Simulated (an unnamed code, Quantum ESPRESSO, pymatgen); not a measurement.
## How much do settings and programs move the PBE cell of TiO2 (Anatase)?

A determination of TiO2 (Anatase) (doi:10.1524/zkri.1972.136.3-4.273, 1972; from the Crystallography Open Database) has the symmetry I4_1/amd by its coordinates and, in the standard setting, a = 3.7842 Å, c = 9.5146 Å, at 298.15 K. Of 3 other database entries left by a screen for date, conditions and known doubts (one for each paper, copies merged, outliers from papers on other subjects dropped), 3 agree within 0.3 % on the edges; their volumes differ by 0.0 to +0.1 %. The database also has entries of this formula in P4_2/mnm, Pbca and Pbcn, which weren't examined. The runs start from another database entry of the same phase, one of these (a = 3.7850 Å, c = 9.5196 Å). The calculations give a static lattice, without the thermal and zero-point expansion that the measured cell holds, so a cell somewhat smaller than measured can be the better one. Before PBE is judged against this, how far do numerical settings and the program move its result?

Method: plane-wave DFT, scalar-relativistic, without spin-orbit coupling; levels PBE, program as each step says, in the unnamed code.

## Step 1: The structure

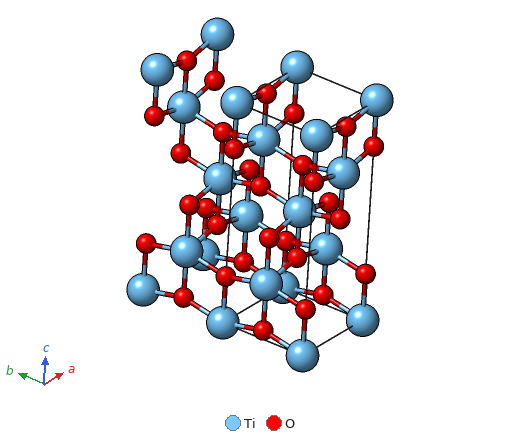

Start, viewed from a free direction; titanium blue, oxygen red. 1×2×1 cells are drawn. This picture shows the conventional cell, with its axes. Some periodic images of atoms are drawn too.

## Step 2: PBE, the base run

PBE is the base level; it sets the cell against which the other runs are read. The cutoff is 420 eV.

Contents of input.yaml:

```yaml
crystal:
  lattice:
    - [-1.8925, 1.8925, 4.7598]
    - [1.8925, -1.8925, 4.7598]
    - [1.8925, 1.8925, -4.7598]
  atoms:
    - { symbol: Ti, position: [0.0, 0.0, 0.0] }
    - { symbol: Ti, position: [0.75, 0.25, 0.5] }
    - { symbol: O, position: [0.21017, 0.21017, 0.0] }
    - { symbol: O, position: [0.96017, 0.46017, 0.5] }
    - { symbol: O, position: [0.53983, 0.03983, 0.5] }
    - { symbol: O, position: [0.78983, 0.78983, 0.0] }
kpoints:
  mp_grid: { grid: [10, 10, 10] }
scf:
  occupations: { method: fermi_dirac, width: 0.05 }
hamiltonian:
  xc: pbe
  pseudopotentials: { kind: paw, paw: { folder: soft_1 } }
relax:
  f_tol: 0.01
  max_steps: 60
  cell: { stress_tol: 0.02 }
output:
  forces: true
  stress: true
  write_density: true
  write_potential: true
  elf: true
  volumetric_format: npy
```

Started as:

```sh
dft run input.yaml --threads 4 --pin off --max-ram 10240MiB --backend cpu --events-out ev --progress --plain --runs-dir out
```

Numbers of over 12 decimals in the logs are rounded to 6 here.

The program printed:

```text
Engine: dft, aarch64-unknown-linux-gnu
Pseudopotentials: kind: paw
Pseudopotential: Ti, paw, valence charge 12, recommended cutoff 420 eV (normal), soft_1/Ti.paw
Pseudopotential: O, paw, valence charge 6, recommended cutoff 420 eV (normal), soft_1/O.paw
Functional definition: PBE
  parameter kappa = 0.804
  parameter beta = 0.066725
  exchange = pbe_x(kappa = kappa, mu = beta*pi^2/3)
  correlation = pbe_c(beta = beta)
Crystal: 6 atoms, lattice volume = 68.190 Å³
Basis set: ecut = 420 eV, 1323 PW (Γ), exchange–correlation on 80×80×80 points (8 copies of the dense FFT grid, shifted against one another)
Bands: 30, of which v1, the nominal top of the filled ones, is band 24 counted from 1 (23 counted from 0)
Symmetry: 16 space group operations
Space group: I41/amd (ITA 141), of the structure as read, at distance tolerance 4.1e-5 Å
k-points: 102 of 1000
Non-local potential: Ti, projectors of the file, l = 0: 3, l = 1: 2, l = 2: 3, l = 3: 1
Non-local potential: O, projectors of the file, l = 0: 2, l = 1: 2, l = 2: 1
PAW form: soft (Blöchl's): semilocal exchange-correlation on the pseudo side does not see the compensation charge
PAW one-centre angular grid: Ti, 590 points (default); XC on 64 Gauss nodes
PAW one-centre angular grid: O, 110 points (default); XC on 64 Gauss nodes
Initial density: superposition of atomic densities (chi_scale 0.1, normalization cell, long waves kept (reshape's long-wave potential 0.00 eV rms))
Initial wavefunctions: pseudopotential atomic-orbital guess
Functional: x = pbe(κ = 0.804, μ = 0.219515), c = pbe(β = 0.066725)
SCF iter   1: F=—  HF=-7277.886948 eV  |F-HF|=—  |Δ(HF+E_count)|=         —  Δρ=6.22e-2  dr2=2.82e0  ethr=3.10e-3  ⟨swp⟩=4.9  Hψ=10684  notcnv=0
preconditioner: auto → none  [insulator: Δε(μ)=2.274 eV  Ē_g=9.794 eV  σ=0.050 eV  W_gap=1.00  n_scr=14 (ndim 8)  ℏωp=25.4 eV  f_vac=0.000  D(μ)=0.00/eV (n_scr^D=0)  ε∞_Penn≈7.7]
SCF iter   2: F=—  HF=-7277.403374 eV  |F-HF|=—  |Δ(HF+E_count)|=   4.84e-1  Δρ=2.55e-2  dr2=2.32e-1  ethr=3.10e-3  ⟨swp⟩=2.0  Hψ=5875  notcnv=0  defer=162
SCF iter   3: F=—  HF=-7277.470089 eV  |F-HF|=—  |Δ(HF+E_count)|=   6.67e-2  Δρ=8.18e-3  dr2=3.41e-2  ethr=4.84e-4  ⟨swp⟩=2.5  Hψ=4196  notcnv=0  defer=162
SCF iter   4: F=—  HF=-7277.483526 eV  |F-HF|=—  |Δ(HF+E_count)|=   1.34e-2  Δρ=8.14e-4  dr2=2.21e-4  ethr=7.11e-5  ⟨swp⟩=2.0  Hψ=4740  notcnv=0  defer=162
SCF iter   5: F=—  HF=-7277.483647 eV  |F-HF|=—  |Δ(HF+E_count)|=   1.21e-4  Δρ=1.48e-4  dr2=7.19e-6  ethr=4.61e-7  ⟨swp⟩=2.0  Hψ=5334  notcnv=0  defer=162
SCF iter   6: F=—  HF=-7277.483643 eV  |F-HF|=—  |Δ(HF+E_count)|=   4.31e-6  Δρ=2.42e-5  dr2=2.23e-7  ethr=1.50e-8  ⟨swp⟩=2.3  Hψ=4855  notcnv=0  defer=162
SCF iter   7: F=-7277.483643 eV  HF=-7277.483643 eV  |F-HF|=3.74e-9  |Δ(HF+E_count)|=   1.81e-7  Δρ=3.26e-6  dr2=3.61e-9  ethr=2.08e-10  ⟨swp⟩=8.0  Hψ=17734  notcnv=0
SCF 1 converged in 7 iterations: F = -7277.483643 eV  dr2 = 3.61e-9
  greatest PAW one-centre occupation: 0.999 electrons in one spin orbital (limit 2), on the Ti atom at site 1 (counted from 0), in its partial waves of l = 0
relax step   1: F+E_penalty+E_count = -7277.48364275 eV  Δ(F+E_penalty+E_count) = +0.000e0 eV  max|allowed force component| = 2.025e-1 eV/Å  Δτ_max = 0.0000 Å  P = +3.938 GPa  Ω = 68.190 Å³  (7 SCF iters, dr2 threshold 1.00e-7 eV, accepted)
[... from here on, the SCF cycles and remarks between the steps are left out ...]
relax step   2: F+E_penalty+E_count = -7277.50618468 eV  Δ(F+E_penalty+E_count) = -2.254e-2 eV  max|allowed force component| = 1.249e-1 eV/Å  Δτ_max = 0.0165 Å  P = +1.112 GPa  Ω = 69.304 Å³  energy of the carried Pulay correction = -2.790e-3 eV  (6 SCF iters, dr2 threshold 6.00e-7 eV, accepted)
relax step   3: F+E_penalty+E_count = -7277.51015403 eV  Δ(F+E_penalty+E_count) = -3.969e-3 eV  max|allowed force component| = 1.964e-3 eV/Å  Δτ_max = 0.0170 Å  P = -0.086 GPa  Ω = 69.951 Å³  energy of the carried Pulay correction = -4.392e-3 eV  (5 SCF iters, dr2 threshold 6.00e-7 eV, accepted)
relax step   4: F+E_penalty+E_count = -7277.51021474 eV  Δ(F+E_penalty+E_count) = -6.071e-5 eV  max|allowed force component| = 1.246e-3 eV/Å  Δτ_max = 0.0005 Å  P = -0.010 GPa  Ω = 69.933 Å³  energy of the carried Pulay correction = -4.347e-3 eV  (5 SCF iters, dr2 threshold 3.27e-8 eV, accepted)
relax step   5: F+E_penalty+E_count = -7277.51021996 eV  Δ(F+E_penalty+E_count) = -5.216e-6 eV  max|allowed force component| = 6.185e-4 eV/Å  Δτ_max = 0.0003 Å  P = +0.003 GPa  Ω = 69.933 Å³  energy of the carried Pulay correction = -4.345e-3 eV  (5 SCF iters, dr2 threshold 2.85e-9 eV, accepted)
relax step   6: F+E_penalty+E_count = -7277.51546803 eV  Δ(F+E_penalty+E_count) = -5.248e-3 eV  max|allowed force component| = 1.590e-3 eV/Å  Δτ_max = 0.0000 Å  P = +0.142 GPa  Ω = 69.933 Å³  stress off target by 2.36e-1 GPa  SCF on the basis re-selected at this cell (its energy is not comparable with the rows above)  (7 SCF iters)
relax step   7: F+E_penalty+E_count = -7277.51535252 eV  Δ(F+E_penalty+E_count) = +1.155e-4 eV  max|allowed force component| = 5.424e-4 eV/Å  Δτ_max = 0.0015 Å  P = +0.006 GPa  Ω = 69.999 Å³  energy of the carried Pulay correction = -1.755e-4 eV  (4 SCF iters, dr2 threshold 1.39e-7 eV, accepted)
relax step   8: F+E_penalty+E_count = -7277.51556426 eV  Δ(F+E_penalty+E_count) = -2.117e-4 eV  max|allowed force component| = 6.131e-4 eV/Å  Δτ_max = 0.0000 Å  P = +0.008 GPa  Ω = 69.999 Å³  stress off target by 2.52e-2 GPa  SCF on the basis re-selected at this cell (its energy is not comparable with the rows above)  (7 SCF iters)
relax step   9: F+E_penalty+E_count = -7277.51555233 eV  Δ(F+E_penalty+E_count) = +1.194e-5 eV  max|allowed force component| = 1.089e-5 eV/Å  Δτ_max = 0.0001 Å  P = -0.000 GPa  Ω = 70.004 Å³  energy of the carried Pulay correction = -1.270e-5 eV  (5 SCF iters, dr2 threshold 1.59e-9 eV, accepted)
relax step  10: F+E_penalty+E_count = -7277.51555910 eV  Δ(F+E_penalty+E_count) = -6.775e-6 eV  max|allowed force component| = 7.082e-6 eV/Å  Δτ_max = 0.0000 Å  P = +0.000 GPa  Ω = 70.004 Å³  stress off target by 1.62e-3 GPa  SCF on the basis re-selected at this cell (its energy is not comparable with the rows above)  (5 SCF iters)
basis re-selected at this cell: Δ(F+E_penalty+E_count) = -6.775e-6 eV, ΔP = +0.000 GPa vs the last step (what re-selecting the basis moved, of the pressure what is left beyond the Pulay correction that the steps carried, after the strain that the cell walked since its last selection, with what the two solves' SCF thresholds leave and, on support functions, any second-order correction that the steps lacked; it is no m [...]
SCF converged after 5 iterations
Free energy (F): -7277.515559 eV
Harris-Foulkes:  -7277.515559 eV  (|F-HF|=9.09e-12)
Internal energy: -7277.515559 eV  (E = F + TS)
E sigma→0 (E₀):  -7277.515559 eV
Fermi energy:    8.017725 eV
--- Per-component energies (eV) ---
  E_band       = -474.693437
  E_kinetic    = 1230.413310
  E_local      = -3725.152203  (includes V_loc(G=0)·N_el)
  E_nonlocal   = 322.668285
  E_hartree    = 1433.788217
  E_xc         = -520.005222
  E_vxc        = -658.008889  (∫ρ·V_xc dr)
  E_paw        = -2729.679667  (= ΣΔE_a)
  E_vpaw       = -512.193368  (= ΣTr[D̂ρ^β])
  E_aug_tail   = 0.002954  (compensation charges beyond the density's cutoff)
  E_ewald      = -3289.551232
  E_smearing   = -0.000000  (= −TS)
  E_closure    = 0.000000  (closes the sum)
  Σ components = -7277.515559   (vs F -7277.515559, Δ=0.00e0)
--- Forces (eV/Å), atoms counted from 1 ---
  atom   1  Ti    -0.00000000    -0.00000000     0.00000000
  atom   2  Ti     0.00000000    -0.00000000     0.00000000
  atom   3  O     -0.00000000     0.00000000    -0.00000708
  atom   4  O      0.00000000     0.00000000    -0.00000708
  atom   5  O      0.00000000     0.00000000     0.00000708
  atom   6  O      0.00000000     0.00000000     0.00000708
  max |Σ_I F_I| component: 4.12e-18 eV/Å
--- Stress (GPa, compression-positive) ---
       -0.000753       0.000000       0.000000
        0.000000      -0.000753       0.000000
       -0.000000      -0.000000       0.001616
  P = ⅓ Tr σ = 0.0000 GPa (0.000 kbar)
--- Band table (eV; the first three rows and the last of 102) ---
  k-point 0: bands = [... 20 lower, 6.1091, 6.1196, 6.4854, 6.4854, 9.0316, 9.6965, 10.8892, 10.8892, ... 2 higher]
  k-point 1: bands = [... 20 lower, 5.9104, 6.0269, 6.1662, 6.6006, 9.4396, 9.7590, 10.4659, 10.6682, ... 2 higher]
  k-point 2: bands = [... 20 lower, 5.3366, 5.7767, 6.3125, 6.7056, 9.7936, 10.0200, 10.1882, 10.4921, ... 2 higher]
  k-point 101: bands = [... 20 lower, 5.6688, 5.6688, 6.8031, 6.8031, 9.3534, 9.3534, 10.6126, 10.6126, ... 2 higher]
--- Relaxed structure (7 steps of the walk, 7 accepted, 3 SCFs on fresh bases) ---
  F+E_penalty+E_count = -7277.51555910 eV   max|allowed force component| = 7.082e-6 eV/Å   (the final SCF, on the basis selected at the relaxed cell)
  cell:  # Å, volume = 70.0035 Å³
    - [-1.899212, 1.899212, 4.851911]
    - [1.899212, -1.899212, 4.851911]
    - [1.899212, 1.899212, -4.851911]
  atoms:
    - { symbol: Ti, position: [0, 0, 0] }
    - { symbol: Ti, position: [0.75, 0.25, 0.5] }
    - { symbol: O, position: [0.206401, 0.206401, 0] }
    - { symbol: O, position: [0.956401, 0.456401, 0.5] }
    - { symbol: O, position: [0.543599, 0.043599, 0.5] }
    - { symbol: O, position: [0.793599, 0.793599, 0] }
```

Run time: 36 s. Hardware: 4 threads of Arm Neoverse V1, shared host; peak memory 0.52 GiB; 2.3 min of CPU time.

Relaxation path:

| step | energy less that of the first step (eV) | largest force component (eV/Å) | pressure (GPa) | volume (Å³) |
| --- | --- | --- | --- | --- |
| 1 | 0.0000 | 0.2025 | 3.94 | 68.19 |
| 2 | -0.0225 | 0.1249 | 1.11 | 69.30 |
| 3 | -0.0265 | 0.0020 | -0.09 | 69.95 |
| 4 | -0.0266 | 0.0012 | -0.01 | 69.93 |
| 5 | -0.0266 | 0.0006 | 0.00 | 69.93 |
| 6* | -0.0318 | 0.0016 | 0.14 | 69.93 |
| 7 | -0.0317 | 0.0005 | 0.01 | 70.00 |
| 8* | -0.0319 | 0.0006 | 0.01 | 70.00 |
| 9 | -0.0319 | 0.0000 | 0.00 | 70.00 |
| 10* | -0.0319 | 0.0000 | 0.00 | 70.00 |

Relaxation steps marked * repeat the geometry before them on a plane-wave basis chosen anew for their cell, so energy and pressure can jump there.

The run keeps the 16 symmetry operations that it works with, so distortions that break them were not tested.

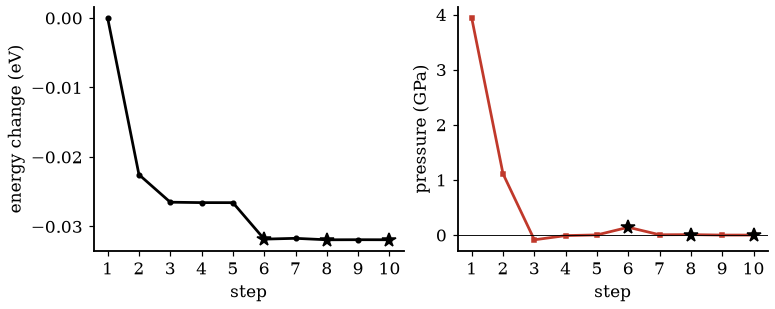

Energy and pressure along the relaxation. Stars mark steps on a basis chosen anew.

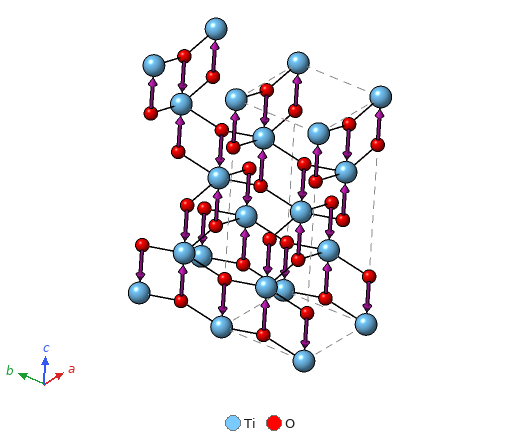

Displacements in the relaxation, exaggerated, measured against the changing cell; the longest in the cell stands for 0.04 Å. 1×2×1 conventional cells are drawn. Some periodic images of atoms are drawn too.

| conventional cell, symmetrised | before | after | change |
| --- | --- | --- | --- |
| a (Å) | 3.785 | 3.798 | +0.4 % |
| b (Å) | 3.785 | 3.798 | +0.4 % |
| c (Å) | 9.520 | 9.704 | +1.9 % |
| volume (Å³/atom) | 11.36 | 11.67 | +2.7 % |

The atoms that moved most (Å, as changes of fractional coordinates times the final cell):

| atom | dx | dy | dz | length |
| --- | --- | --- | --- | --- |
| O5 | 0.000 | 0.000 | 0.037 | 0.037 |
| O3 | 0.000 | 0.000 | -0.037 | 0.037 |
| O6 | 0.000 | 0.000 | 0.037 | 0.037 |
| O4 | 0.000 | 0.000 | -0.037 | 0.037 |

The relaxed structure:

```xyz
6
Lattice="-1.8992 1.8992 4.8519 1.8992 -1.8992 4.8519 1.8992 1.8992 -4.8519" Properties=species:S:1:pos:R:3 pbc="T T T"
Ti    0.0000    0.0000    0.0000
Ti    0.0000    1.8992    2.4260
O     0.0000    0.0000    2.0029
O     0.0000    1.8992    4.4288
O     0.0000    1.8992    0.4231
O     0.0000    0.0000    7.7009
```

Conventional cell: a = 3.7984 Å (+0.38 %), c = 9.7038 Å (+1.99 %); volume 11.667 Å³ an atom.

PBE: volume error +2.8 %.

## Step 3: PBE, k-mesh 5×5×5

This run takes the base input with another k-mesh, to see whether the cell has converged in Brillouin-zone sampling.

input.yaml: that of step 2 with these lines changed.

```diff
@@ -13,3 +13,3 @@
 kpoints:
-  mp_grid: { grid: [10, 10, 10] }
+  mp_grid: { grid: [5, 5, 5] }
 scf:
@@ -26,5 +26 @@
   stress: true
-  write_density: true
-  write_potential: true
-  elf: true
-  volumetric_format: npy
```

The program printed:

```text
[...]
cell:  # Å, volume = 70.0122 Å³
    - [-1.899112, 1.899112, 4.853028]
    - [1.899112, -1.899112, 4.853028]
    - [1.899112, 1.899112, -4.853028]
  atoms:
    - { symbol: Ti, position: [0, 0, 0] }
    - { symbol: Ti, position: [0.75, 0.250000, 0.5] }
    - { symbol: O, position: [0.206344, 0.206344, 0] }
    - { symbol: O, position: [0.956344, 0.456344, 0.5] }
    - { symbol: O, position: [0.543656, 0.043656, 0.5] }
    - { symbol: O, position: [0.793656, 0.793656, 0] }
[key lines of the parts left out:]
SCF converged after 5 iterations
Free energy (F): -7277.514810 eV
Fermi energy:    7.993682 eV
P = ⅓ Tr σ = 0.0000 GPa (0.000 kbar)
```

It took 6.2 s on 4 threads; peak memory 0.38 GiB.

Conventional cell: a = 3.7982 Å (+0.37 %), c = 9.7061 Å (+2.01 %); volume 11.669 Å³ an atom.

PBE, k-mesh 5×5×5: volume error +2.8 %, against +2.8 % for PBE; the edges move by 0.02 % at most.

## Step 4: PBE, cutoff 600 eV

This run takes the base input with another plane-wave cutoff. Stress converges more slowly with the basis than energy does, so cells feel a low cutoff first.

input.yaml: that of step 3 with these lines changed.

```diff
@@ -13,3 +13,3 @@
 kpoints:
-  mp_grid: { grid: [5, 5, 5] }
+  mp_grid: { grid: [10, 10, 10] }
 scf:
@@ -26 +26,3 @@
   stress: true
+basis:
+  ecutwfc: 600
```

The program printed:

```text
[...]
Crystal: 6 atoms, lattice volume = 68.190 Å³
Basis set: ecut = 600 eV, 2299 PW (Γ), FFT grids on a1+a3, a2+a3, a3, exchange–correlation on 64×64×90 points (8 copies of the dense FFT grid, shifted against one another)
Bands: 30, of which v1, the nominal top of the filled ones, is band 24 counted from 1 (23 counted from 0)
Symmetry: 16 space group operations
[...]
cell:  # Å, volume = 70.0026 Å³
    - [-1.899299, 1.899299, 4.851410]
    - [1.899299, -1.899299, 4.851410]
    - [1.899299, 1.899299, -4.851410]
  atoms:
    - { symbol: Ti, position: [0, 0, 0] }
    - { symbol: Ti, position: [0.750000, 0.25, 0.500000] }
    - { symbol: O, position: [0.206417, 0.206417, 0] }
    - { symbol: O, position: [0.956417, 0.456417, 0.500000] }
    - { symbol: O, position: [0.543583, 0.043583, 0.500000] }
    - { symbol: O, position: [0.793583, 0.793583, 0] }
[key lines of the parts left out:]
SCF converged after 6 iterations
Free energy (F): -7277.534429 eV
Fermi energy:    8.017367 eV
P = ⅓ Tr σ = 0.0042 GPa (0.042 kbar)
```

The job ended after 26 s (4 threads; peak memory 0.62 GiB; 99 s of CPU time).

Conventional cell: a = 3.7986 Å (+0.38 %), c = 9.7028 Å (+1.98 %); volume 11.667 Å³ an atom.

PBE, cutoff 600 eV: volume error +2.8 %, against +2.8 % for PBE; the edges move by 0.01 % at most.

## Step 5: PBE, k-mesh 13×13×13

This run takes the base input with another k-mesh, to see whether the cell has converged in Brillouin-zone sampling.

input.yaml: that of step 4 with these lines changed.

```diff
@@ -13,3 +13,3 @@
 kpoints:
-  mp_grid: { grid: [10, 10, 10] }
+  mp_grid: { grid: [13, 13, 13] }
 scf:
@@ -26,3 +26 @@
   stress: true
-basis:
-  ecutwfc: 600
```

The program printed:

```text
[...]
Crystal: 6 atoms, lattice volume = 68.190 Å³
Basis set: ecut = 420 eV, 1323 PW (Γ), FFT grids on a1+a3, a2+a3, a3, exchange–correlation on 54×54×80 points (8 copies of the dense FFT grid, shifted against one another)
Bands: 30, of which v1, the nominal top of the filled ones, is band 24 counted from 1 (23 counted from 0)
Symmetry: 16 space group operations
[...]
cell:  # Å, volume = 70.0036 Å³
    - [-1.899213, 1.899213, 4.851912]
    - [1.899213, -1.899213, 4.851912]
    - [1.899213, 1.899213, -4.851912]
  atoms:
    - { symbol: Ti, position: [0, 0, 0] }
    - { symbol: Ti, position: [0.75, 0.250000, 0.5] }
    - { symbol: O, position: [0.206401, 0.206401, 0] }
    - { symbol: O, position: [0.956401, 0.456401, 0.5] }
    - { symbol: O, position: [0.543599, 0.043599, 0.5] }
    - { symbol: O, position: [0.793599, 0.793599, 0] }
[key lines of the parts left out:]
SCF converged after 5 iterations
Free energy (F): -7277.515619 eV
Fermi energy:    8.025196 eV
P = ⅓ Tr σ = 0.0001 GPa (0.001 kbar)
```

It took 51 s on 4 threads; peak memory 0.6 GiB; 3.3 min of CPU time.

Conventional cell: a = 3.7984 Å (+0.38 %), c = 9.7038 Å (+1.99 %); volume 11.667 Å³ an atom.

PBE, k-mesh 13×13×13: volume error +2.8 %, against +2.8 % for PBE; the edges move by 0.00 % at most.

[end of part 1 of 2]

[Logs are printed without paths, hosts, clocks, repeated set-up lines and the standing remarks that a program may print on its own settings, such as how far it seeks lower states.]

[Hosts, paths, dates, database ids (printed as entryN), source tags and the programs' standing remarks are cut or masked in the printed files.]

[Quantum ESPRESSO's closing line is left out.]

[This study's Quantum ESPRESSO runs used version 7.5.]
